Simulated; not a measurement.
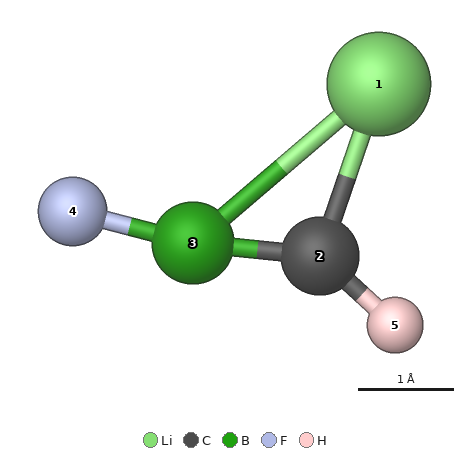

*The structure (ball-and-stick view, seen at a tilt; atoms are numbered from 1 in the order of the input). Sticks mark near contacts.*

Bond lengths as drawn: B–C 1.34 Å, B–F 1.31 Å, B–Li 2.58 Å, C–H 1.08 Å and C–Li 1.92 Å.

## Single-point calculation, with input and output: CHBFLi

The run: single-point calculation of CHBFLi. Method and program: RKS r2SCAN-D4/def2-TZVPP.

The geometry is a minimum found at another level. The geometry comes from this level: PBE0-D4/def2-TZVP.

## Log
```
Functional definition: r2SCAN
  name "r2SCAN"
  cite "Furness, Kaplan, Ning, Perdew & Sun, J. Phys. Chem. Lett. 11, 8208 (2020) doi:10.1021/acs.jpclett.0c02405"
  cite "Furness, Kaplan, Ning, Perdew & Sun, J. Phys. Chem. Lett. 11, 9248 (2020) doi:10.1021/acs.jpclett.0c03077"
  parent r2scan
  parameter k0 = 0.174
  parameter k1 = 0.065
  parameter a1 = 4.9479
  exchange = r2scan_x(k0 = k0, k1 = k1, a1 = a1)
  correlation = r2scan_c
709 factors; their error is unknown
mean field evaluation 1: about -4636.6902 eV, gradient 7.6e1 eV
mean field evaluation 2: about -4593.1629 eV, gradient 1.1e2 eV
mean field evaluation 4: about -4649.5343 eV, gradient 2.3e1 eV
mean field evaluation 8: about -4650.2814 eV, gradient 1.2e-1 eV
mean field evaluation 16: about -4650.2816 eV, gradient 2.7e-4 eV
mean field -4650.28163017 eV, -170.8946978345 hartree, gradient 3.4e-5 eV, S^2 0.000000; 0 other end points of the search recorded, 0 dependent functions left out
reference -4650.28164839 eV, -170.8946985043 hartree; 12, 12 occupied and 114, 114 virtual orbitals, 709 factors
Total energy: -4650.29646863 eV, -170.8952431382 hartree
```

This output came from the following input.

## Input
```yaml
crystal:
  periodic: [false, false, false]
  atoms:
    - {symbol: Li, position_ang: [-0.860175, 1.095143, 1.226854]}
    - {symbol: C, position_ang: [0.488817, 0.351553, 0.086350]}
    - {symbol: B, position_ang: [-0.141126, -0.683374, -0.493100]}
    - {symbol: F, position_ang: [-0.915955, -1.636823, -0.948805]}
    - {symbol: H, position_ang: [1.428438, 0.873511, 0.128691]}
basis:
  gaussian: {orbitals: def2-TZVPP}
hamiltonian: {xc: r2scan, dispersion: d4}
```

Launched with:
```bash
dft run in.yaml --threads 2 --pin off --events-out ev --progress --plain --max-ram 4352MiB
```

## Key numbers

```csv
quantity,value
outcome,converged
total energy,−4650.2965 eV
mean-field energy,−4650.2816 eV
dispersion energy,−0.0148 eV
SCF solution under orbital rotations,stable
hardware,"2 threads of Arm Neoverse V1, 23 GiB of memory available, shared host"
wall time,2.4 s (CPU time 4.3 s)
peak memory,0.13 GiB
```
